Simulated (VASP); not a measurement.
# Sr2MgAl3: Sr into a neighbouring Sr vacancy, part 5 of 5

How hard is this move in Sr2MgAl3: Sr into a neighbouring Sr vacancy? Both ends are relaxed first, then a band of images between them. The start is a cell from a database of measured crystal structures.

VASP 6.6.1; PBEsol; plane waves and PAW (Sr_sv, Al, Mg).

So far. Step 4 (Relax the start): The run ended after 10 ionic steps, 0.148 eV below its first step, once the forces on the free atoms met EDIFFG = -0.05. Step 5 (Relax the end): The run ended after 13 ionic steps, 0.161 eV below its first step, once the forces on the free atoms met EDIFFG = -0.05.

## Step 6: Nudged elastic band

Images on a straight line between the ends relax across the path, while springs keep them spaced along it.

INCAR

```
SYSTEM = Sr7Mg4Al12
PREC = Normal
ENCUT = 280
EDIFF = 1E-05
NELM = 120
ISMEAR = 1
SIGMA = 0.15
LREAL = Auto
ALGO = Fast
GGA = PS
NBANDS = 80
LWAVE = .FALSE.
LCHARG = .FALSE.
LASPH = .TRUE.
IMAGES = 3
SPRING = -5
IBRION = 1
POTIM = 0.3
NSW = 60
EDIFFG = -0.05
ISYM = 0
ISIF = 0
```

POSCAR

```
Sr7Mg4Al12
1.0
    5.9542640549      0.0000000000      0.0000000000
   -2.9771320275      5.1565439324      0.0000000000
    0.0000000000      0.0000000000     18.9200852618
Sr Al Mg
7 12 4
Direct
    0.6643135157      0.3321644575      0.9661576242
    0.3335385113      0.6670029096      0.2158942025
    0.3322369064      0.6649146784      0.7122607631
    0.6678852725      0.3344794831      0.2980932774
    0.6653426305      0.3318329654      0.7842857976
    0.3316794024      0.6665272460      0.0346956015
    0.3340783892      0.6659710258      0.5269632712
    0.6547960077      0.8278630434      0.3731883167
    0.6536588052      0.8270247208      0.8752120244
    0.8261009897      0.1722399540      0.1257249596
    0.8264374129      0.1717241341      0.6245593692
    0.1740488584      0.3465034570      0.3732687411
    0.1718043609      0.3456180629      0.8751299059
    0.3445813158      0.1729905492      0.1258550512
    0.3456290084      0.1717858815      0.6245274456
    0.1743603050      0.8284790915      0.3734352625
    0.1707016645      0.8259127826      0.8750928259
    0.8266507365      0.6543276339      0.1258917063
    0.8267610474      0.6532773466      0.6242589860
    0.0003603699      0.0009660951      0.2495488631
    0.9987303651      0.9982564245      0.7508411138
    0.9985777618      0.9993110164      0.0001990534
    0.0004151893      0.9991900671      0.4977945021
```

KPOINTS

```
Automatic mesh
0
Gamma
4 4 1
0 0 0
```

00/POSCAR

```
Sr7Mg4Al12
1.0
    5.9542640549      0.0000000000      0.0000000000
   -2.9771320275      5.1565439324      0.0000000000
    0.0000000000      0.0000000000     18.9200852618
Sr Al Mg
7 12 4
Direct
    0.6643135157      0.3321644575      0.9661576242
    0.3335385113      0.6670029096      0.2158942025
    0.3322369064      0.6649146784      0.7122607631
    0.6678852725      0.3344794831      0.2980932774
    0.6653426305      0.3318329654      0.7842857976
    0.3316794024      0.6665272460      0.0346956015
    0.3340783892      0.6659710258      0.5269632712
    0.6547960077      0.8278630434      0.3731883167
    0.6536588052      0.8270247208      0.8752120244
    0.8261009897      0.1722399540      0.1257249596
    0.8264374129      0.1717241341      0.6245593692
    0.1740488584      0.3465034570      0.3732687411
    0.1718043609      0.3456180629      0.8751299059
    0.3445813158      0.1729905492      0.1258550512
    0.3456290084      0.1717858815      0.6245274456
    0.1743603050      0.8284790915      0.3734352625
    0.1707016645      0.8259127826      0.8750928259
    0.8266507365      0.6543276339      0.1258917063
    0.8267610474      0.6532773466      0.6242589860
    0.0003603699      0.0009660951      0.2495488631
    0.9987303651      0.9982564245      0.7508411138
    0.9985777618      0.9993110164      0.0001990534
    0.0004151893      0.9991900671      0.4977945021
```

01/POSCAR

```
Sr7Mg4Al12
1.0
    5.9542640549      0.0000000000      0.0000000000
   -2.9771320275      5.1565439324      0.0000000000
    0.0000000000      0.0000000000     18.9200852618
Sr Al Mg
7 12 4
Direct
    0.6652128740      0.3324940726      0.9659126496
    0.3337756233      0.6672703158      0.2176292430
    0.3328349983      0.6654692571      0.7128308753
    0.6676407399      0.3341850345      0.3359730317
    0.6657904881      0.3319037176      0.7839428310
    0.3324000499      0.6666884841      0.0354156765
    0.3340704880      0.6663395920      0.5285542952
    0.6544703988      0.8277338204      0.3740069013
    0.6537856918      0.8268866204      0.8749892639
    0.8265865904      0.1724462874      0.1257103775
    0.8266890784      0.1719683600      0.6242405842
    0.1739388544      0.3467062973      0.3740590416
    0.1724098955      0.3458901064      0.8749381255
    0.3450811279      0.1730211464      0.1258013342
    0.3459062259      0.1721107874      0.6242119155
    0.1742094189      0.8281422361      0.3741502026
    0.1715478502      0.8260268411      0.8749608388
    0.8269961968      0.6544422670      0.1258130860
    0.8269008170      0.6534511927      0.6239274458
    0.0005115660      0.0007831015      0.2501981460
    0.9990693964      0.9988680348      0.7503304438
    0.9990384884      0.9992571738     -0.0001382933
    0.0002837401      0.9993888120      0.4984022512
```

02/POSCAR

```
Sr7Mg4Al12
1.0
    5.9542640549      0.0000000000      0.0000000000
   -2.9771320275      5.1565439324      0.0000000000
    0.0000000000      0.0000000000     18.9200852618
Sr Al Mg
7 12 4
Direct
    0.6661122324      0.3328236877      0.9656676750
    0.3340127354      0.6675377221      0.2193642836
    0.3334330902      0.6660238358      0.7134009876
    0.6673962073      0.3338905859      0.3738527860
    0.6662383457      0.3319744698      0.7835998644
    0.3331206974      0.6668497222      0.0361357515
    0.3340625869      0.6667081582      0.5301453192
    0.6541447900      0.8276045975      0.3748254859
    0.6539125785      0.8267485200      0.8747665034
    0.8270721912      0.1726526208      0.1256957954
    0.8269407440      0.1722125860      0.6239217992
    0.1738288504      0.3469091376      0.3748493420
    0.1730154301      0.3461621498      0.8747463451
    0.3455809400      0.1730517436      0.1257476172
    0.3461834434      0.1724356934      0.6238963854
    0.1740585328      0.8278053808      0.3748651428
    0.1723940359      0.8261408996      0.8748288516
    0.8273416571      0.6545569000      0.1257344657
    0.8270405866      0.6536250388      0.6235959056
    0.0006627621      0.0006001080      0.2508474290
    0.9994084276      0.9994796452      0.7498197738
    0.9994992151      0.9992033312     -0.0004756400
    0.0001522908      0.9995875569      0.4990100002
```

03/POSCAR

```
Sr7Mg4Al12
1.0
    5.9542640549      0.0000000000      0.0000000000
   -2.9771320275      5.1565439324      0.0000000000
    0.0000000000      0.0000000000     18.9200852618
Sr Al Mg
7 12 4
Direct
    0.6670115908      0.3331533028      0.9654227005
    0.3342498474      0.6678051283      0.2210993242
    0.3340311821      0.6665784145      0.7139710998
    0.6671516747      0.3335961373      0.4117325403
    0.6666862032      0.3320452221      0.7832568979
    0.3338413450      0.6670109603      0.0368558264
    0.3340546857      0.6670767244      0.5317363432
    0.6538191811      0.8274753746      0.3756440705
    0.6540394652      0.8266104197      0.8745437429
    0.8275577920      0.1728589543      0.1256812134
    0.8271924095      0.1724568120      0.6236030141
    0.1737188464      0.3471119780      0.3756396424
    0.1736209647      0.3464341932      0.8745545647
    0.3460807521      0.1730823407      0.1256939002
    0.3464606609      0.1727605994      0.6235808554
    0.1739076467      0.8274685254      0.3755800829
    0.1732402216      0.8262549582      0.8746968645
    0.8276871174      0.6546715330      0.1256558454
    0.8271803563      0.6537988849      0.6232643654
    0.0008139583      0.0004171144      0.2514967120
    0.9997474588      1.0000912556      0.7493091039
    0.9999599418      0.9991494887     -0.0008129867
    0.0000208416      0.9997863018      0.4996177492
```

04/POSCAR

```
Sr7Mg4Al12
1.0
    5.9542640549      0.0000000000      0.0000000000
   -2.9771320275      5.1565439324      0.0000000000
    0.0000000000      0.0000000000     18.9200852618
Sr Al Mg
7 12 4
Direct
    0.6679109491      0.3334829179      0.9651777259
    0.3344869594      0.6680725345      0.2228343647
    0.3346292740      0.6671329932      0.7145412120
    0.6669071421      0.3333016887      0.4496122946
    0.6671340608      0.3321159743      0.7829139313
    0.3345619925      0.6671721984      0.0375759014
    0.3340467846      0.6674452906      0.5333273672
    0.6534935722      0.8273461516      0.3764626551
    0.6541663518      0.8264723193      0.8743209824
    0.8280433927      0.1730652877      0.1256666313
    0.8274440751      0.1727010379      0.6232842291
    0.1736088424      0.3473148183      0.3764299429
    0.1742264993      0.3467062367      0.8743627843
    0.3465805642      0.1731129379      0.1256401832
    0.3467378784      0.1730855053      0.6232653253
    0.1737567606      0.8271316701      0.3762950230
    0.1740864073      0.8263690167      0.8745648774
    0.8280325777      0.6547861661      0.1255772251
    0.8273201259      0.6539727310      0.6229328252
    0.0009651544      0.0002341208      0.2521459949
    1.0000864901      1.0007028659      0.7487984339
    1.0004206684      0.9990956461     -0.0011503334
   -0.0001106077      0.9999850467      0.5002254983
```

Potentials, in the order of the species: Sr_sv, Al and Mg (PBE family, release 64).

On the command line:

```console
$ mpirun -np 3 vasp_std
```

The log of the run:

```text
[banner, memory and clock lines left out]
running    3 mpi-ranks, on    1 nodes
 each image running on    1 cores
 distrk:  each k-point on    1 cores,    1 groups
 distr:  one band on    1 cores,    1 groups

 POSCAR found type information on POSCAR SrAlMg
 01/POSCAR found :  3 types and      23 ions
 [... a notice as in an earlier step ...]

 LDA part: xc-table for (Slater+PW92), standard interpolation
 POSCAR found type information on POSCAR SrAlMg
 00/POSCAR found :  3 types and      23 ions
 POSCAR found type information on POSCAR SrAlMg
 04/POSCAR found :  3 types and      23 ions
 POSCAR, INCAR and KPOINTS ok, starting setup
 FFT: planning ... GRIDC
 FFT: planning ... GRID_SOFT
 FFT: planning ... GRID
 WAVECAR not read
 entering main loop
       N       E                     dE             d eps       ncg     rms          rms(c)
DAV:   1     0.423506160216E+03    0.42351E+03   -0.33937E+04  1680   0.744E+02
DAV:   2    -0.275621421939E+02   -0.45107E+03   -0.43448E+03  1872   0.203E+02
DAV:   3    -0.690273621867E+02   -0.41465E+02   -0.40905E+02  2144   0.447E+01
DAV:   4    -0.727187410266E+02   -0.36914E+01   -0.36733E+01  2712   0.124E+01
DAV:   5    -0.728471237257E+02   -0.12838E+00   -0.12834E+00  2160   0.203E+00    0.549E+01
RMM:   6    -0.720573276933E+02    0.78980E+00   -0.21747E+00  1628   0.246E+00    0.309E+01
RMM:   7    -0.881219633605E+02   -0.16065E+02   -0.11704E+01  2123   0.430E+00    0.303E+01
RMM:   8    -0.713709805878E+02    0.16751E+02   -0.39951E+00  1966   0.278E+00    0.271E+00
RMM:   9    -0.714189499465E+02   -0.47969E-01   -0.62950E-01  2051   0.138E+00    0.286E+00
RMM:  10    -0.713043390340E+02    0.11461E+00   -0.13460E-01  2172   0.595E-01    0.122E+00
RMM:  11    -0.712951954853E+02    0.91435E-02   -0.25285E-02  2130   0.299E-01    0.607E-01
RMM:  12    -0.712959166135E+02   -0.72113E-03   -0.13915E-02  2128   0.227E-01    0.321E-01
WARNING in EDDRMM: call to ZHEGV failed, returncode =   8  4     31
RMM:  13    -0.712958081740E+02    0.10844E-03   -0.38326E-03  2363   0.115E-01    0.169E-01
RMM:  14    -0.712958391406E+02   -0.30967E-04   -0.19263E-03  2380   0.728E-02    0.609E-02
RMM:  15    -0.712958705718E+02   -0.31431E-04   -0.75106E-04  2278   0.510E-02    0.449E-02
RMM:  16    -0.712959088493E+02   -0.38278E-04   -0.43878E-04  2176   0.343E-02    0.284E-02
RMM:  17    -0.712959257448E+02   -0.16895E-04   -0.19984E-04  1997   0.249E-02    0.973E-03
RMM:  18    -0.712959369750E+02   -0.11230E-04   -0.11747E-04  1738   0.179E-02    0.840E-03
RMM:  19    -0.712959420633E+02   -0.50883E-05   -0.55258E-05  1485   0.131E-02
   1 F= -.71295942E+02 E0= -.71280264E+02  d E =-.712959E+02
 BRION: g(F)=  0.233E-01 g(S)=  0.000E+00
 bond charge predicted
       N       E                     dE             d eps       ncg     rms          rms(c)
RMM:   2    -0.713034178881E+02   -0.41781E-03   -0.46729E-03  1854   0.198E-01    0.149E-01
RMM:   3    -0.713034928835E+02   -0.74995E-04   -0.92699E-04  2197   0.723E-02    0.139E-01
RMM:   4    -0.713032805084E+02    0.21238E-03   -0.17985E-04  2121   0.303E-02    0.320E-02
RMM:   5    -0.713033249001E+02   -0.44392E-04   -0.95776E-05  1984   0.193E-02    0.553E-02
RMM:   6    -0.713032899841E+02    0.34916E-04   -0.36877E-05  1500   0.125E-02    0.190E-02
RMM:   7    -0.713032896140E+02    0.37010E-06   -0.19982E-05  1258   0.971E-03
   2 F= -.71303290E+02 E0= -.71287747E+02  d E =-.734755E-02
[... from here on, the cycles between the ionic steps are left out ...]
   3 F= -.71331920E+02 E0= -.71317274E+02  d E =-.286301E-01
   4 F= -.71333846E+02 E0= -.71319160E+02  d E =-.192604E-02
[...]
WARNING in EDDRMM: call to ZHEGV failed, returncode =   6  3     32
   5 F= -.71340259E+02 E0= -.71325554E+02  d E =-.641300E-02
   6 F= -.71342427E+02 E0= -.71327736E+02  d E =-.216799E-02
[...]
WARNING in EDDRMM: call to ZHEGV failed, returncode =   6  3     45
WARNING in EDDRMM: call to ZHEGV failed, returncode =   6  3     52
[...]
WARNING in EDDRMM: call to ZHEGV failed, returncode =   6  3     44
   7 F= -.71354468E+02 E0= -.71339951E+02  d E =-.120416E-01
[...]
WARNING in EDDRMM: call to ZHEGV failed, returncode =   6  3     37
   8 F= -.71362361E+02 E0= -.71347982E+02  d E =-.789220E-02
   9 F= -.71365794E+02 E0= -.71351447E+02  d E =-.343318E-02
  10 F= -.71368614E+02 E0= -.71354251E+02  d E =-.282051E-02
  11 F= -.71371170E+02 E0= -.71356786E+02  d E =-.255612E-02
[...]
WARNING in EDDRMM: call to ZHEGV failed, returncode =   6  3     36
  12 F= -.71373164E+02 E0= -.71358722E+02  d E =-.199325E-02
 BRION: g(F)=  0.137E-02 g(S)=  0.000E+00
 BRIONS problems: POTIM should be increased
 retain N=  1 mean eig= 8.05
 eig:   8.052
 bond charge predicted
       N       E                     dE             d eps       ncg     rms          rms(c)
DAV:   1    -0.713761841816E+02   -0.30228E-02   -0.39056E-01  1648   0.187E+00    0.229E-01
RMM:   2    -0.713774462191E+02   -0.12620E-02   -0.13568E-02  1872   0.345E-01    0.170E-01
RMM:   3    -0.713777442253E+02   -0.29801E-03   -0.24060E-03  2323   0.124E-01    0.195E-01
RMM:   4    -0.713772891801E+02    0.45505E-03   -0.53438E-04  2307   0.509E-02    0.666E-02
RMM:   5    -0.713773091542E+02   -0.19974E-04   -0.19903E-04  2087   0.292E-02    0.540E-02
RMM:   6    -0.713772975003E+02    0.11654E-04   -0.93518E-05  1768   0.205E-02    0.182E-02
RMM:   7    -0.713773019643E+02   -0.44640E-05   -0.41561E-05  1446   0.146E-02
  13 F= -.71377302E+02 E0= -.71362750E+02  d E =-.413838E-02
 BRION: g(F)=  0.128E-02 g(S)=  0.000E+00
 BRIONS problems: POTIM should be increased
 retain N=  1 mean eig=10.96
 eig:  10.963
 reached required accuracy - stopping structural energy minimisation
```

Elapsed: 8.7 min, on 3 MPI ranks of Intel Xeon 6975P-C (Granite Rapids), shared host; peak memory 0.81 GiB.

OUTCAR, selected parts (step 6):

```text
   NELECT =     114.0000    total number of electrons

  tangential force (eV/A)        -0.574498
  left and right image   0.771614  0.769726 A

  tangential force (eV/A)        -0.575461
  left and right image   0.774842  0.773524 A

 E-fermi :   3.7156

 k-point     1 :       0.0000    0.0000    0.0000
  band No.  band energies     occupation
    ...
     54       2.6750      2.00000
     55       3.0386      2.00000
     56       3.0394      2.00000
     57       3.2603      2.00015
     58       3.2605      2.00015
     59       3.9785     -0.03267
     60       4.0406     -0.00901
     61       4.0409     -0.00893
     62       4.1139     -0.00113
     63       4.1144     -0.00111
    ...

 POSITION                                       TOTAL-FORCE (eV/Angst)
 -----------------------------------------------------------------------------------
      2.98017      1.71903     18.34845        -0.002538     -0.001732      0.017198
      0.00080      3.43783      4.23238         0.001290     -0.000138     -0.030046
      0.00149      3.43716     13.47387        -0.000853     -0.000445      0.049224
      2.97741      1.71994      6.32841         0.000149     -0.000836     -0.570554
      2.97891      1.71860     14.84598        -0.000187     -0.000910      0.045380
      0.00265      3.43768      0.74369        -0.002415      0.000152      0.003863
     -0.00011      3.43676     10.01112         0.002218      0.000580      0.033742
      1.42031      4.25887      7.18474         0.010067      0.004736      0.005460
      1.43017      4.26104     16.56772         0.008871      0.006762      0.037886
      4.41701      0.88943      2.48086        -0.010561      0.003773      0.018207
      4.41253      0.88983     11.79691        -0.007963      0.004409      0.050722
      0.00021      1.79672      7.18436         0.000630     -0.010387      0.006763
      0.00217      1.78580     16.56800         0.000394     -0.003120      0.036184
      1.54029      0.88834      2.48014         0.010137      0.006323      0.021348
      1.54304      0.88936     11.79695         0.009133      0.005628      0.050139
     -1.41948      4.25861      7.18410        -0.011050      0.005619      0.007290
     -1.42574      4.26241     16.56806        -0.008862      0.002618      0.036270
      2.97844      3.38005      2.48051         0.001331     -0.012790      0.019989
      2.97821      3.37472     11.79777        -0.000559     -0.009435      0.047804
      0.00058     -0.00031      4.87431         0.000651      0.001214     -0.026901
      2.97839      5.15615     14.20105         0.000085     -0.001105      0.028303
      2.97930      5.15637     18.95147        -0.000599     -0.000382      0.050095
     -2.97701      5.15584      9.42995         0.000629     -0.000534      0.061633
 -----------------------------------------------------------------------------------
    total drift:                               -0.000174      0.000372      0.029671

  FREE ENERGIE OF THE ION-ELECTRON SYSTEM (eV)
  ---------------------------------------------------
  free  energy   TOTEN  =       -71.3773019643 eV

  energy  without entropy=      -71.3336467121  energy(sigma->0) =      -71.36275021

  tangential force (eV/A)        -0.575412
  left and right image   0.782226  0.781853 A

[... 6 parts as in an earlier step ...]

[... 8 further parts left out ...]
```

Images along the path:

```tsv
image	path (A)	energy (eV)	Sr4: x, y, z (Å)
0	0.000	0.0000	2.981, 1.725, 5.640
1	0.782	0.2115	2.977, 1.720, 6.328
2	1.564	0.5811	2.979, 1.721, 7.073
3	2.346	0.2345	2.980, 1.720, 7.813
4	3.129	-0.0015	2.979, 1.719, 8.507
```

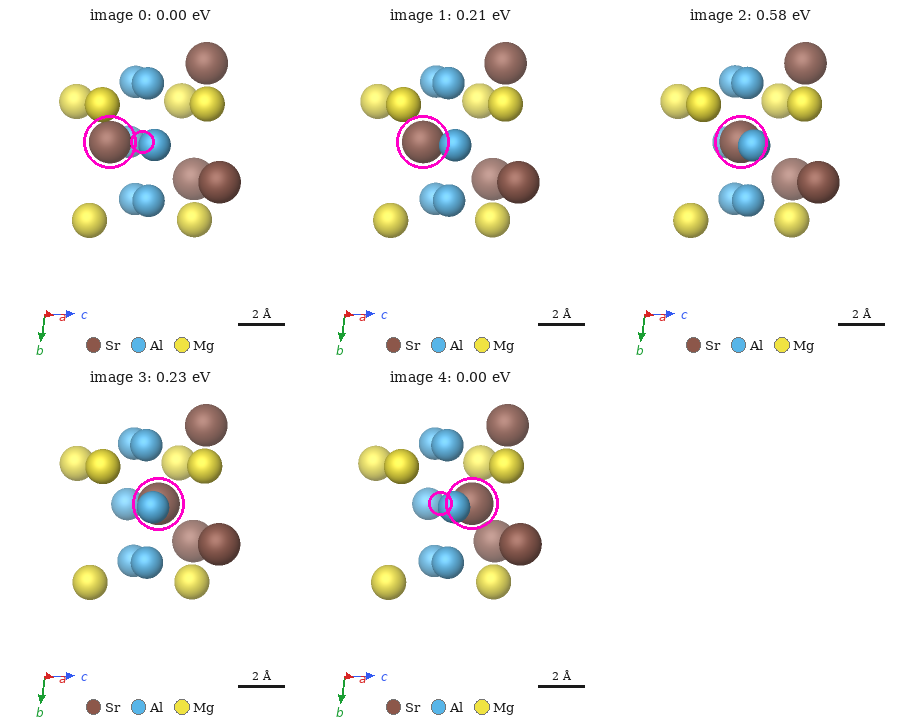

Images along the path; Sr4 is ringed. A ring with no atom in it marks the empty centre.

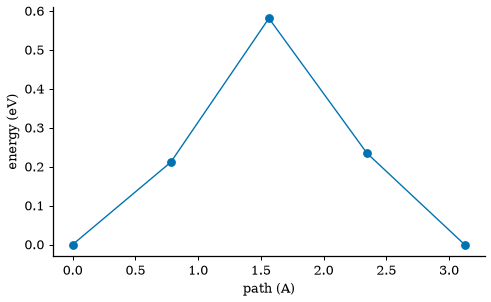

Energy along the path.

This step gave:

* electronic cycles: 104
* path length: 3.129 Å
* barrier: 0.5811 eV
* barrier in the reverse direction: 0.5826 eV
* barrier from a spline through the images: 0.5812 eV
* reaction energy: -0.001499 eV

What the program prints for this run, and its count of cycles, belong to image 1; the force that counts for the threshold is the band's, across the path.

## Step 7: Results

* hop: Sr into a neighbouring Sr vacancy
* barrier: 0.581 eV
* barrier in the reverse direction: 0.583 eV
* barrier from a spline through the images: 0.581 eV
* reaction energy: -0.00150 eV
* path length: 3.13 Å

**Reading.** The barrier is 0.58 eV forwards and 0.58 eV backwards. With an attempt frequency of 10¹³ per second, taken as a typical value, this barrier gives about 10^3 hops a second at 300 K. Both ends are alike and an image sits at the midpoint, which is the saddle if the path is symmetric. The band met its force threshold after 13 steps. Cell and mesh are small and were not tested. The band started on a straight line, so other routes may lie lower.

[Lines on the potential files, build, host, timing and source positions are cut from VASP's logs without a mark.]

[Logs are printed without paths, hosts, clocks, repeated set-up lines and the standing remarks that a program may print on its own settings, such as how far it seeks lower states.]

[Hosts, paths, dates, database ids (printed as entryN), source tags and the programs' standing remarks are cut or masked in the printed files.]

[Runs that stopped without an error message from VASP are left out.]
